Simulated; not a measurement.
Run report: C$_{2}$H$_{3}$Zn (charge −1), single-point calculation

The run: single-point calculation of C$_{2}$H$_{3}$Zn, charge −1. Method and program: RKS PBE0-D4/def2-TZVPPD.

The geometry comes from this level: PBE0-D4/def2-TZVPD.

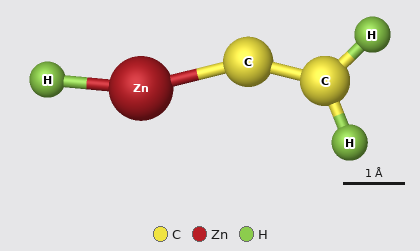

Fig. 1: The input geometry (ball-and-stick view, seen on its broad side). Sticks mark near contacts.

The input:
```yaml
crystal:
  periodic: [false, false, false]
  atoms:
    - {symbol: C, position_ang: [-0.623435, -0.577588, 0.984844]}
    - {symbol: C, position_ang: [-0.074005, 0.282278, 0.140067]}
    - {symbol: Zn, position_ang: [0.875239, 0.693297, -1.390467]}
    - {symbol: H, position_ang: [-0.608809, -1.676378, 0.888227]}
    - {symbol: H, position_ang: [-1.162481, -0.247166, 1.891258]}
    - {symbol: H, position_ang: [1.593492, 1.525555, -2.513927]}
basis:
  gaussian: {orbitals: "def2-TZVPPD.json"}
total_charge: -1
hamiltonian: {xc: pbe0, dispersion: d4}
output: {orbitals: {seedname: orbitals}}
```

Hardware: 2 threads of Arm Neoverse N1, 23 GiB of memory available, shared host.

Command:
```bash
dft run in.yaml --threads 2 --pin off --events-out ev --progress --plain --max-ram 4352MiB
```

Log:
```
Functional definition: PBE0
  name "PBE0"
  cite "Adamo & Barone, J. Chem. Phys. 110, 6158 (1999) doi:10.1063/1.478522"
  cite "Perdew, Burke & Ernzerhof, Phys. Rev. Lett. 77, 3865 (1996) doi:10.1103/PhysRevLett.77.3865"
  parent pbe
  parameter a = 0.25
  parameter kappa = 0.804
  parameter beta = 0.06672455060314922
  exchange = (1 - a)*pbe_x(kappa = kappa, mu = beta*pi^2/3) + a*exact_x
  correlation = pbe_c(beta = beta)
1108 factors; their error is unknown
mean field evaluation 1: about -50527.3300 eV, gradient 5.3e1 eV
mean field evaluation 2: about -50507.8587 eV, gradient 1.2e2 eV
mean field evaluation 4: about -50531.1135 eV, gradient 1.2e1 eV
mean field evaluation 8: about -50531.4236 eV, gradient 7.0e-2 eV
mean field evaluation 16: about -50531.5231 eV, gradient 7.3e-5 eV
mean field -50531.52312946 eV, -1856.9992235111 hartree, gradient 7.3e-5 eV, S^2 0.000000; 0 other end points of the search recorded, 0 dependent functions left out
reference -50531.52317313 eV, -1856.9992251159 hartree; 23, 23 occupied and 169, 169 virtual orbitals, 1108 factors
Total energy: -50531.62124639 eV, -1857.0028292419 hartree
```

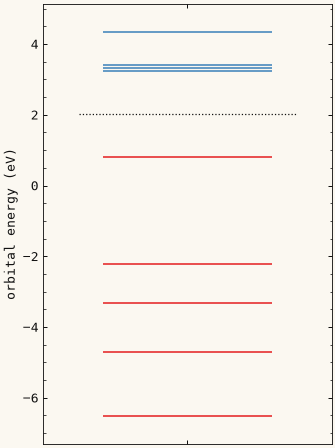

Fig. 2: Orbital energies near the frontier; the dotted line parts filled from empty levels, and levels within 0.02 eV of each other stand side by side. Highest filled 0.82 eV, lowest empty 3.25 eV, 2.43 eV apart.

Key numbers:

- outcome: converged
- total energy: −50531.6212 eV
- mean-field energy: −50531.5232 eV
- dispersion energy: −0.0981 eV
- SCF solution under orbital rotations: stable
- HOMO: 0.82 eV
- LUMO: 3.25 eV
- wall time: 4.8 s (CPU time 9.3 s)
- peak memory: 0.36 GiB

Remarks:

The highest filled orbital lies above zero: either the extra electron isn't bound at this level, or the self-interaction error of the functional lifts the level.
